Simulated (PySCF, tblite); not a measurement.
# C2F4O: geometry, infrared bands, NMR shifts, spin-spin couplings, electronic excitations and core binding energies, part 1 of 2

Aim: predict the infrared bands, NMR shifts, spin-spin couplings, electronic excitations and core binding energies of C2F4O (`O=C(F)C(F)(F)F`).

Programs: tblite 0.8.0 and PySCF 2.14.0, with density-fitted response routines of our own. Each step states its level of theory. These are calculated values for one molecule in the gas phase, unless marked as measured. Atoms are numbered from 0 throughout.

**Measured values to compare with.**

Wikipedia, Fluorine-19 nuclear magnetic resonance spectroscopy reports: 19F shift of F4, F5, F6 against CFCl3 (phase not stated) -76 ppm.

E. Pretsch, P. Bühlmann, M. Badertscher, Structure Determination of Organic Compounds, 4th ed., Springer 2009 reports, for a solution: 19F shift of F2 against CFCl3 15 ppm.

How close the calculation comes is told below.

**1. Starting geometry**

7 atoms, charge 0, multiplicity 1; geometry from: force field or distance geometry start.

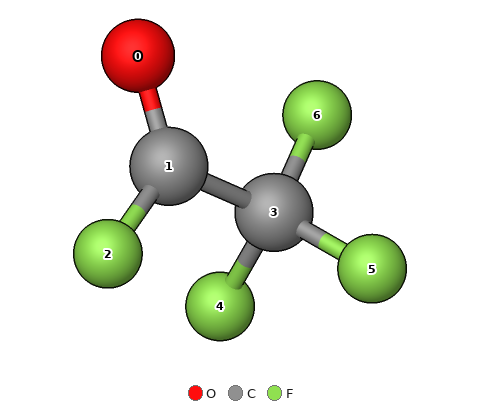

As it starts; oxygen red, carbon grey, fluorine green, atoms numbered.

**2. Optimising the geometry with GFN2-xTB**

What the job is given:

```
{"job": {"kind": "relax", "xc": "GFN2-xTB", "basis": "xTB"}, "charge": 0, "multiplicity": 1}
O      1.136600     1.232600    -0.724200
C      0.810900     0.159700    -0.271400
F      1.714200    -0.870500    -0.080700
C     -0.596200    -0.072500     0.124200
F     -0.556300    -0.373500     1.498200
F     -1.177300    -1.157000    -0.529900
F     -1.328600     1.086000    -0.043300
```

Command:

```bash
$ OMP_NUM_THREADS=1 python probes_run.py task.json out
```

The driver reads the jobs from task.json and runs them one after another.

Output:

```text
step      E/eV     max force
  0    -740.95130    4.006
  1    -741.16856    5.858
  2    -741.34323    1.631
  3    -741.39292    0.813
  4    -741.42406    0.526
  5    -741.43443    0.411
  6    -741.44232    0.246
  7    -741.44675    0.193
  8    -741.44977    0.179
  9    -741.45208    0.169
 10    -741.45429    0.149
 11    -741.45611    0.135
 12    -741.45761    0.122
 13    -741.45879    0.093
 14    -741.45944    0.045
 15    -741.45962    0.028
 16    -741.45967    0.020
 17    -741.45969    0.015
 18    -741.45971    0.009
```

Step by step:

```csv
step,energy from step 0 (eV),largest force (eV/Å)
0,0.0000,4.0062
1,-0.2173,5.8576
2,-0.3919,1.6307
3,-0.4416,0.8132
4,-0.4728,0.5259
5,-0.4831,0.4106
6,-0.4910,0.2465
7,-0.4955,0.1931
8,-0.4985,0.1789
9,-0.5008,0.1692
10,-0.5030,0.1488
11,-0.5048,0.1345
12,-0.5063,0.1220
13,-0.5075,0.0928
14,-0.5081,0.0446
15,-0.5083,0.0283
16,-0.5084,0.0201
17,-0.5084,0.0145
18,-0.5084,0.0095
```

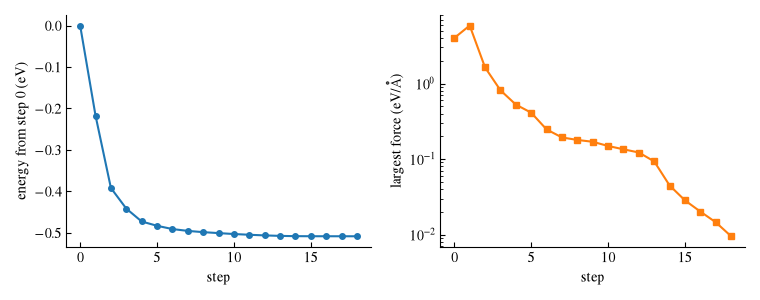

Energy and force, step by step.

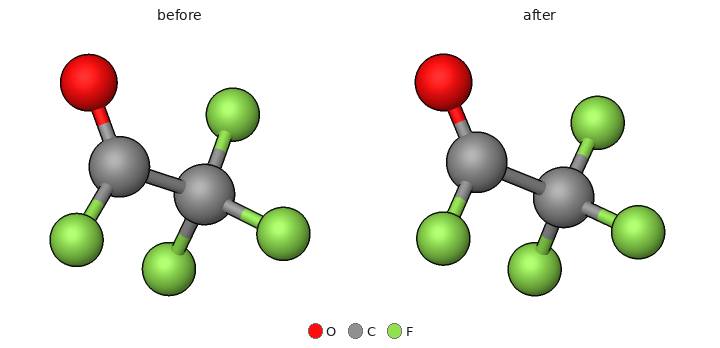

Before and after, at one scale.

Close pairs (by a distance rule), those that changed most:

```csv
bond,before (Å),after (Å),change (Å)
C1–C3,1.480,1.556,+0.076
C3–F4,1.407,1.334,-0.073
C3–F5,1.393,1.334,-0.059
C3–F6,1.381,1.329,-0.052
C1–F2,1.383,1.336,-0.048
O0–C1,1.209,1.171,-0.038
```

The next job starts from the end point, and lists it.

**3. Vibrational analysis with GFN2-xTB**

What the job is given:

```
{"job": {"kind": "ir", "xc": "GFN2-xTB", "basis": "xTB"}, "charge": 0, "multiplicity": 1}
O      1.253405     1.214624    -0.775077
C      0.851533     0.222579    -0.300551
F      1.618010    -0.851970    -0.095007
C     -0.598739    -0.076099     0.177322
F     -0.622033    -0.386771     1.474466
F     -1.120458    -1.100992    -0.499520
F     -1.378384     0.983533    -0.008710
```

Output:

```text
mode    cm-1     km/mol
  1      26.2      0.18
  2     176.1      6.90
  3     199.7      9.94
  4     354.5      0.81
  5     393.2     10.78
  6     448.5     25.13
  7     536.5      5.95
  8     620.3     82.04
  9     691.9     22.98
 10     752.5     10.05
 11    1019.9    264.88
 12    1083.4    288.50
 13    1120.6    340.50
 14    1152.5     57.99
 15    1902.8    344.27
```

Which atoms move in the most intense modes:

```csv
cm⁻¹,km/mol,atoms
448,25.1,"F6 38 %, F4 24 %, F5 24 %"
620,82.0,"O0 20 %, F2 19 %, F4 13 %, F5 13 %"
692,23.0,C1 75 %
1020,264.9,"C1 46 %, F2 25 %, C3 16 %"
1083,288.5,"C3 72 %, F5 14 %, F4 13 %"
1121,340.5,"C3 73 %, F6 16 %"
1152,58.0,"C3 58 %, C1 23 %"
1903,344.3,"C1 60 %, O0 40 %"
```

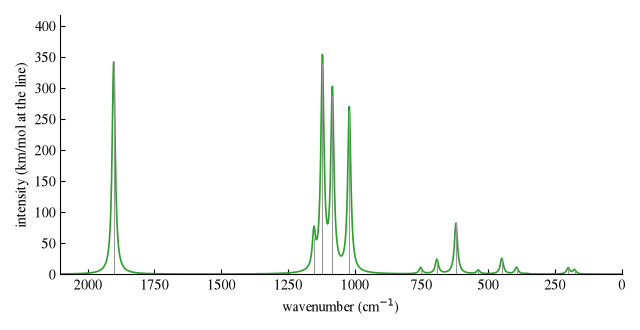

The infrared spectrum from these modes, unscaled. Lines are broadened to a width of 14 cm⁻¹ (Lorentzian).

**4. Optimising the geometry at PBE0-D3(BJ)/def2-SVP**

What the job is given:

```
{"job": {"xc": "PBE0", "basis": "def2-SVP", "d3": "d3bj", "grid": 1, "shake": 0.01, "kind": "geom"}, "charge": 0, "multiplicity": 1}
O      1.273810     1.189070    -0.770900
C      0.845860     0.218050    -0.302710
F      1.597810    -0.854290    -0.103660
C     -0.565510    -0.073840     0.173800
F     -0.624850    -0.393450     1.463910
F     -1.124370    -1.096170    -0.501910
F     -1.368810     0.981530    -0.008470
```

Output:

```text
step   0  E = -549.85022748  max force = 0.051748
step   1  E = -549.84844302  max force = 0.036652
step   2  E = -549.85189095  max force = 0.013260
step   3  E = -549.85269930  max force = 0.011898
step   4  E = -549.85354874  max force = 0.003108
step   5  E = -549.85361067  max force = 0.001431
step   6  E = -549.85362054  max force = 0.000650
step   7  E = -549.85362321  max force = 0.000158
optimisation converged
```

Wall time 22 s (1 thread of Intel Xeon Platinum 8559C, shared host); peak memory 0.41 GiB.

The steps of the relaxation: (the energy doesn't fall at every step)

```csv
step,energy from step 0 (eV),largest force component (eV/Å)
0,0.0000,2.6610
1,0.0486,1.8847
2,-0.0453,0.6819
3,-0.0673,0.6118
4,-0.0904,0.1598
5,-0.0921,0.0736
6,-0.0923,0.0334
7,-0.0924,0.0081
```

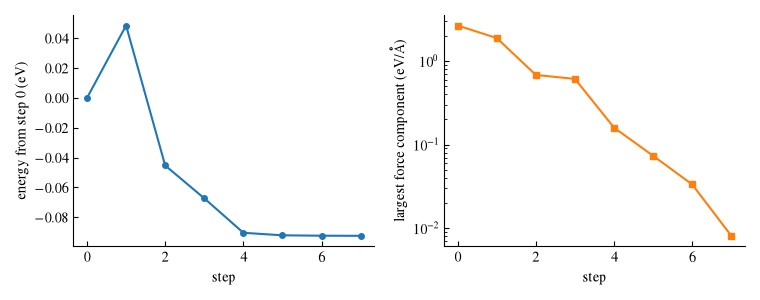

Energy and largest force along the relaxation.

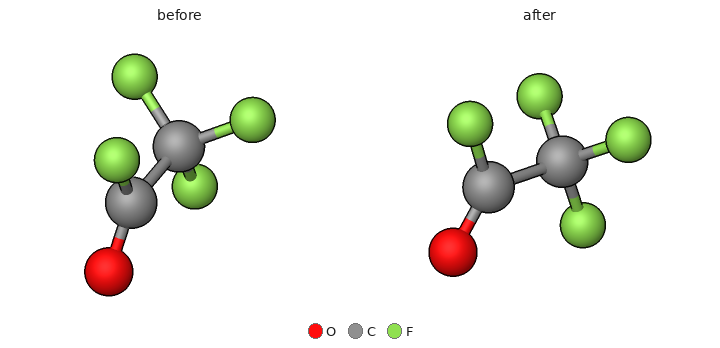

The geometry before (left) and after (right).

Distances of close pairs at the start and the end, largest changes first:

```csv
bond,before (Å),after (Å),change (Å)
C3–F6,1.339,1.317,-0.021
C1–C3,1.518,1.537,+0.019
C3–F5,1.347,1.328,-0.019
O0–C1,1.160,1.175,+0.016
C3–F4,1.330,1.327,-0.003
C1–F2,1.325,1.323,-0.002
```

The next job starts from the end point, and lists it.

```csv
at the end point,value
"rotational constants (GHz, main isotopes)","3.866, 2.507, 2.073"
dipole moment (D),0.72
```

**5. NMR shieldings: PBE0/pcSseg-1**

What the job is given:

```
{"job": {"kind": "nmr", "xc": "PBE0", "basis": "pcSseg-1"}, "charge": 0, "multiplicity": 1}
O      1.328517     0.733756    -1.130987
C      0.756023    -0.086971    -0.514289
F      1.122485    -1.356036    -0.449556
C     -0.513112     0.127944     0.326277
F     -0.289300    -0.244734     1.580567
F     -1.504592    -0.604840    -0.167017
F     -0.860918     1.398350     0.304374
```

Level: GIAO PBE0/pcSseg-1 NMR shielding, non-relativistic, gas phase.

Output:

```text
coarse grid: 7608 points
cycle   1  E = -549.8811614227  dE =  1.471e+00  |g| = 1.242e+00  |ddm| = 2.414e+00
cycle   2  E = -549.1518941824  dE =  7.293e-01  |g| = 2.419e+00  |ddm| = 1.799e+00
cycle   3  E = -550.1364680487  dE = -9.846e-01  |g| = 3.043e-01  |ddm| = 1.310e+00
cycle   4  E = -550.1495423184  dE = -1.307e-02  |g| = 1.335e-01  |ddm| = 2.204e-01
cycle   5  E = -550.1523310280  dE = -2.789e-03  |g| = 1.661e-02  |ddm| = 6.424e-02
cycle   6  E = -550.1523707122  dE = -3.968e-05  |g| = 7.474e-03  |ddm| = 9.663e-03
cycle   7  E = -550.1523790940  dE = -8.382e-06  |g| = 1.429e-03  |ddm| = 3.725e-03
final grid: 80040 points
cycle   8  E = -550.2285219743  dE = -2.136e-05  |g| = 1.150e-02  |ddm| = 1.616e-02
cycle   9  E = -550.2284537443  dE =  6.823e-05  |g| = 2.279e-02  |ddm| = 1.673e-02
cycle  10  E = -550.2285443811  dE = -9.064e-05  |g| = 1.563e-03  |ddm| = 1.154e-02
cycle  11  E = -550.2285447518  dE = -3.707e-07  |g| = 2.078e-04  |ddm| = 8.367e-04
cycle  12  E = -550.2285447574  dE = -5.638e-09  |g| = 7.009e-05  |ddm| = 1.327e-04
cycle  13  E = -550.2285447583  dE = -9.300e-10  |g| = 1.483e-05  |ddm| = 5.144e-05
converged SCF energy = -550.2285447583

GIAO shielding tensors (ppm)
atom      isotropic    diamagn.    paramagn.     s11        s22        s33       span
  0 O     -124.404     398.141    -522.545   -395.888   -261.657    284.334    680.222
  1 C       28.936     251.093    -222.158    -87.622     53.861    120.569    208.191
  2 F      154.032     474.241    -320.208    -74.845    258.820    278.122    352.967
  3 C       66.343     239.422    -173.079     47.193     67.867     83.969     36.775
  4 F      264.180     471.648    -207.468    186.768    257.494    348.277    161.509
  5 F      263.234     471.650    -208.416    185.991    256.165    347.545    161.554
  6 F      267.840     470.913    -203.073    198.134    266.388    338.997    140.863
```

Wall time 7 s (1 thread of Intel Xeon Platinum 8559C, shared host); peak memory 0.56 GiB.

Shifts follow as δ = σ(reference) − σ, with reference shieldings (ppm) from runs at the same level and on the same kind of geometry: 13C TMS 184.4, 19F CFCl3 177.2, 17O H2O 334.6. The references are single molecules in the gas phase, so shifts against H2O, NH3, PH3, H3PO4 or CFCl3 are not on the usual liquid scales and can be off by tens of ppm. Atoms listed in one row are averaged.

```csv
atoms,environment,σ (ppm),δ (ppm),δ scaled to CDCl3,measured
C1,carbonyl carbon,28.9,155.5,150.5,–
C3,CF3 carbon,66.3,118.1,114.1,–
O0,carbonyl oxygen,-124.4,459.0,–,–
F2,fluorine bonded to C,154.0,23.2,–,15.0 [b]
"F4, F5, F6",fluorine of a CF3 group,265.1,-87.8,–,-76.0 [a]
```

The scaled column applies a straight-line fit of computed shieldings to shifts measured in CDCl3, and one for carbons that bear F (root-mean-square error 0.21 ppm for H, 2.0 ppm for C).

Measured values: [a] Wikipedia, Fluorine-19 nuclear magnetic resonance spectroscopy, against CFCl3; [b] solution; E. Pretsch, P. Bühlmann, M. Badertscher, Structure Determination of Organic Compounds, 4th ed., Springer 2009, against CFCl3.

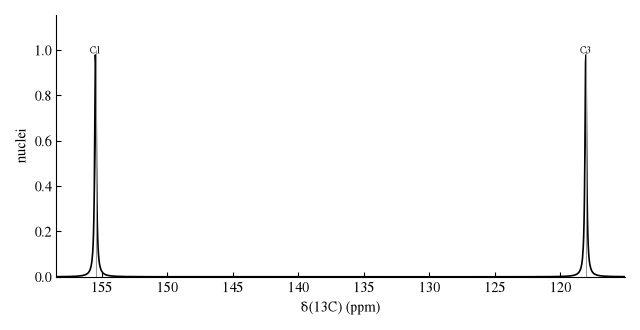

13C lines at the computed shifts, without couplings. Lines are broadened to a width of 0.15 ppm (Lorentzian).

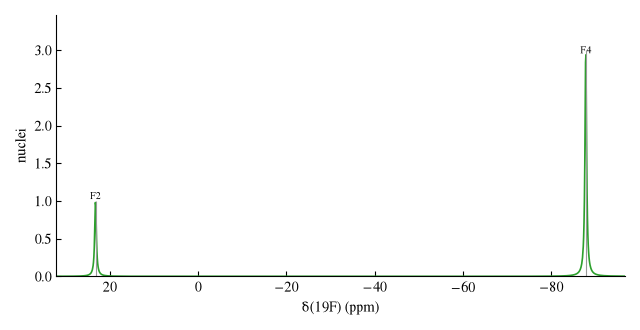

19F lines at the computed shifts, without couplings. Lines are broadened to a width of 0.44 ppm (Lorentzian).

The run also stored atomic charges by several schemes (e):

```csv
atoms,Mulliken,IAO,Hirshfeld,ESP fit
O0,-0.30,-0.33,-0.19,-0.39
C1,0.47,0.58,0.22,0.61
F2,-0.23,-0.24,-0.06,-0.20
C3,0.78,0.77,0.26,0.44
"F4, F5, F6",-0.24,-0.26,-0.08,-0.16
```

ESP fit charges:

```csv
atom,value (e)
O0,-0.39
C1,0.61
F2,-0.20
C3,0.44
F4,-0.16
F5,-0.16
F6,-0.15
```

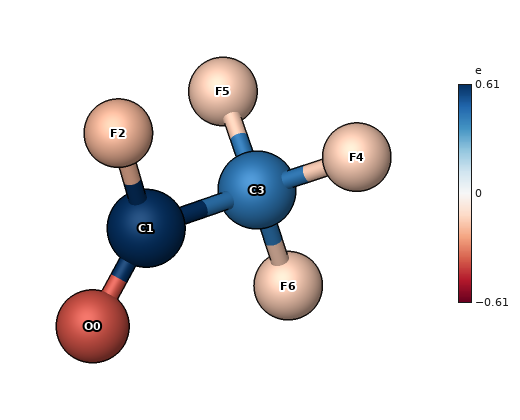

ESP fit charges, as colours on the atoms.

Mayer bond orders: O0–C1 2.10, C1–F2 1.02, C1–C3 0.89, C3–F4 1.02, C3–F5 1.02, C3–F6 1.06.

**6. J couplings: B3LYP/pcJ-1**

Settings changed since step 5:

```diff
@@ -1,2 +1,2 @@
-{"job": {"kind": "nmr", "xc": "PBE0", "basis": "pcSseg-1"}, "charge": 0, "multiplicity": 1}
+{"job": {"kind": "j", "xc": "B3LYP", "basis": "pcJ-1"}, "charge": 0, "multiplicity": 1}
 O      1.328517     0.733756    -1.130987
```

Method: B3LYP/pcJ-1 indirect spin-spin coupling, non-relativistic, gas phase.

Output:

```text
coarse grid: 7608 points
cycle   1  E = -550.4404846282  dE =  1.435e+00  |g| = 1.321e+00  |ddm| = 2.487e+00
cycle   2  E = -549.4639923509  dE =  9.765e-01  |g| = 2.751e+00  |ddm| = 1.946e+00
cycle   3  E = -550.7129622763  dE = -1.249e+00  |g| = 3.589e-01  |ddm| = 1.457e+00
cycle   4  E = -550.7294114899  dE = -1.645e-02  |g| = 1.781e-01  |ddm| = 2.615e-01
cycle   5  E = -550.7342326802  dE = -4.821e-03  |g| = 2.122e-02  |ddm| = 8.219e-02
cycle   6  E = -550.7342992759  dE = -6.660e-05  |g| = 9.763e-03  |ddm| = 1.277e-02
cycle   7  E = -550.7343128413  dE = -1.357e-05  |g| = 1.935e-03  |ddm| = 4.618e-03
cycle   8  E = -550.7343134448  dE = -6.036e-07  |g| = 4.383e-04  |ddm| = 1.334e-03
final grid: 80040 points
cycle   9  E = -550.8057024441  dE = -2.092e-04  |g| = 6.676e-03  |ddm| = 1.239e-02
cycle  10  E = -550.8056928271  dE =  9.617e-06  |g| = 1.011e-02  |ddm| = 6.870e-03
cycle  11  E = -550.8057073247  dE = -1.450e-05  |g| = 1.566e-03  |ddm| = 4.699e-03
cycle  12  E = -550.8057075776  dE = -2.529e-07  |g| = 1.063e-03  |ddm| = 1.272e-03
cycle  13  E = -550.8057077557  dE = -1.781e-07  |g| = 1.483e-04  |ddm| = 5.400e-04
cycle  14  E = -550.8057077591  dE = -3.336e-09  |g| = 3.334e-05  |ddm| = 9.214e-05
cycle  15  E = -550.8057077592  dE = -1.335e-10  |g| = 8.519e-06  |ddm| = 1.836e-05
converged SCF energy = -550.8057077592

Indirect spin-spin couplings (Hz)
  i      j    bonds     total        FC       PSO       DSO        SD
  0 O    1 C    1     22.978    15.275    12.579    -0.126    -4.751
  0 O    2 F    2     72.498    -4.760    81.881     0.249    -4.873
  0 O    3 C    2     -5.637    -3.975    -0.803    -0.013    -0.846
  0 O    4 F    3     -1.667    -0.837    -2.830     0.202     1.799
  0 O    5 F    3     -0.597    -0.972    -2.176     0.191     2.360
  0 O    6 F    3     -0.242    -0.052     0.622    -0.017    -0.795
  1 C    2 F    1   -450.876  -397.310   -52.646     1.196    -2.116
  1 C    3 C    1    124.231   123.443    -0.785     0.542     1.031
  1 C    4 F    2     53.651    52.105     0.175     0.304     1.067
  1 C    5 F    2     53.316    52.101     0.005     0.310     0.900
  1 C    6 F    2     54.631    52.820     0.451     0.275     1.084
  2 F    3 C    2     97.766    95.075     1.734     0.346     0.612
  2 F    4 F    3    -17.275    -9.649    -3.597     0.176    -4.204
  2 F    5 F    3    -15.094    -7.954    -1.630     0.099    -5.610
  2 F    6 F    3     47.588    -5.345    30.591    -1.678    24.021
  3 C    4 F    1   -358.523  -331.904   -36.591     1.502     8.471
  3 C    5 F    1   -357.815  -331.648   -36.237     1.501     8.570
  3 C    6 F    1   -353.379  -319.756   -42.101     1.492     6.987
  4 F    5 F    2    104.797    39.157     5.458    -0.389    60.571
  4 F    6 F    2     46.586    30.459   -31.471    -0.448    48.045
  5 F    6 F    2     51.291    32.481   -29.619    -0.444    48.873
```

It took 22 s on 1 thread of Intel Xeon Platinum 8559C, shared host; peak memory 0.76 GiB.

A choice of the couplings up to four bonds, sorted by the number of bonds, with means over like pairs; isotopes 13C, 19F, 17O:

```csv
pair,bonds,J (Hz),Fermi contact (Hz)
C1–F2,1,-450.9,-397.3
C3–F4,1,-356.6,-327.8
C1–C3,1,124.2,123.4
O0–C1,1,23.0,15.3
F2–C3,2,97.8,95.1
O0–F2,2,72.5,-4.8
F4–F5,2,67.6,34.0
C1–F4,2,53.9,52.3
O0–C3,2,-5.6,-4.0
F2–F4,3,5.1,-7.6
```

Quadrupole couplings from the field gradients of the same density:

```csv
atom,isotope,eQq/h (MHz),η
O0,17O,10.1,0.56
```

**7. TDDFT and polarisability: wB97X-D/def2-SVPD**

Settings changed since step 6:

```diff
@@ -1,2 +1,2 @@
-{"job": {"kind": "j", "xc": "B3LYP", "basis": "pcJ-1"}, "charge": 0, "multiplicity": 1}
+{"job": {"kind": "uv", "xc": "wB97X-D", "basis": "def2-SVPD", "ip": true}, "charge": 0, "multiplicity": 1}
 O      1.328517     0.733756    -1.130987
```

Method: TDDFT wB97X-D/def2-SVPD, vertical, gas phase, core orbitals frozen in the response.

Output:

```text
coarse grid: 7608 points
cycle   1  E = -549.8630831699  dE =  1.517e+00  |g| = 1.297e+00  |ddm| = 3.115e+00
cycle   2  E = -549.5705885802  dE =  2.925e-01  |g| = 1.912e+00  |ddm| = 2.433e+00
cycle   3  E = -550.1806682824  dE = -6.101e-01  |g| = 1.806e-01  |ddm| = 1.484e+00
cycle   4  E = -550.1852908584  dE = -4.623e-03  |g| = 9.138e-02  |ddm| = 1.903e-01
cycle   5  E = -550.1866684286  dE = -1.378e-03  |g| = 1.358e-02  |ddm| = 7.362e-02
cycle   6  E = -550.1867057147  dE = -3.729e-05  |g| = 4.794e-03  |ddm| = 1.736e-02
cycle   7  E = -550.1867112545  dE = -5.540e-06  |g| = 2.011e-03  |ddm| = 7.502e-03
final grid: 80040 points
cycle   8  E = -550.2609090106  dE = -1.344e-04  |g| = 8.742e-03  |ddm| = 1.389e-01
cycle   9  E = -550.2609083942  dE =  6.163e-07  |g| = 1.005e-02  |ddm| = 2.148e-02
cycle  10  E = -550.2609232799  dE = -1.489e-05  |g| = 1.129e-03  |ddm| = 6.034e-03
cycle  11  E = -550.2609234543  dE = -1.744e-07  |g| = 6.298e-04  |ddm| = 1.854e-03
cycle  12  E = -550.2609235291  dE = -7.475e-08  |g| = 2.455e-04  |ddm| = 8.620e-04
cycle  13  E = -550.2609235405  dE = -1.146e-08  |g| = 3.087e-05  |ddm| = 2.377e-04
cycle  14  E = -550.2609235409  dE = -3.897e-10  |g| = 2.065e-05  |ddm| = 7.593e-05
converged SCF energy = -550.2609235409

Static polarisability (au): isotropic 31.175, principal 26.565 31.424 35.537

Singlet excitations
state   eV       nm        f      main configurations
  1   5.8149    213.2   0.00122   H->L 0.97
  2   8.5087    145.7   0.00090   H-2->L 0.94
  3   9.3306    132.9   0.11009   H-1->L 0.77, H->L+1 0.09
  4   9.9202    125.0   0.00078   H-3->L 0.97
  5   9.9438    124.7   0.06669   H->L+1 0.76, H-1->L 0.09
  6  10.4185    119.0   0.00093   H-5->L 0.93
  7  10.5022    118.1   0.03614   H-4->L 0.97
  8  10.8094    114.7   0.00945   H-6->L 0.86
  9  11.1734    111.0   0.00319   H-9->L 0.91
 10  11.4184    108.6   0.02944   H->L+3 0.41, H-7->L 0.34, H->L+2 0.10

Triplet excitations (Tamm-Dancoff, eV): 5.2168 6.4802 7.9559 9.5852
Vertical ionisation energy (delta-SCF) = 12.9939 eV
Vertical electron affinity (delta-SCF) = -0.5376 eV
```

It took 36 s on 1 thread of Intel Xeon Platinum 8559C, shared host; peak memory 0.73 GiB.

Frontier orbitals and where they lie:

```csv
orbital,eV,atoms
HOMO−3,-14.91,"F6 35 %, F5 33 %, F4 32 %"
HOMO−2,-14.41,"F2 34 %, F6 21 %, O0 17 %"
HOMO−1,-14.16,"O0 51 %, F2 28 %, C1 18 %"
HOMO,-12.22,"O0 62 %, C1 11 %, F2 9 %"
LUMO,-0.11,"C1 40 %, O0 34 %, F2 10 %"
LUMO+1,2.12,"C1 36 %, C3 19 %, F2 13 %"
LUMO+2,3.07,"F6 21 %, O0 16 %, F5 16 %"
```

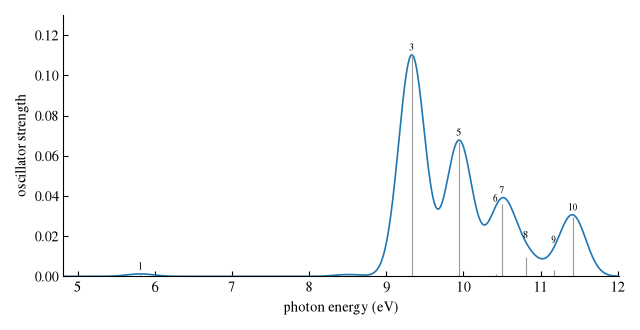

Absorption spectrum from the 10 singlet states computed; above the last one it falls off for lack of states. Lines are broadened to a width of 0.40 eV (Gaussian).

Further results of this job:

```csv
property,computed
dipole moment (D),0.76
polarisability (Å³),4.62
HOMO–LUMO gap (eV),12.12
−ε(HOMO) (eV),12.22
```

(Continued in part 2 of 2.)
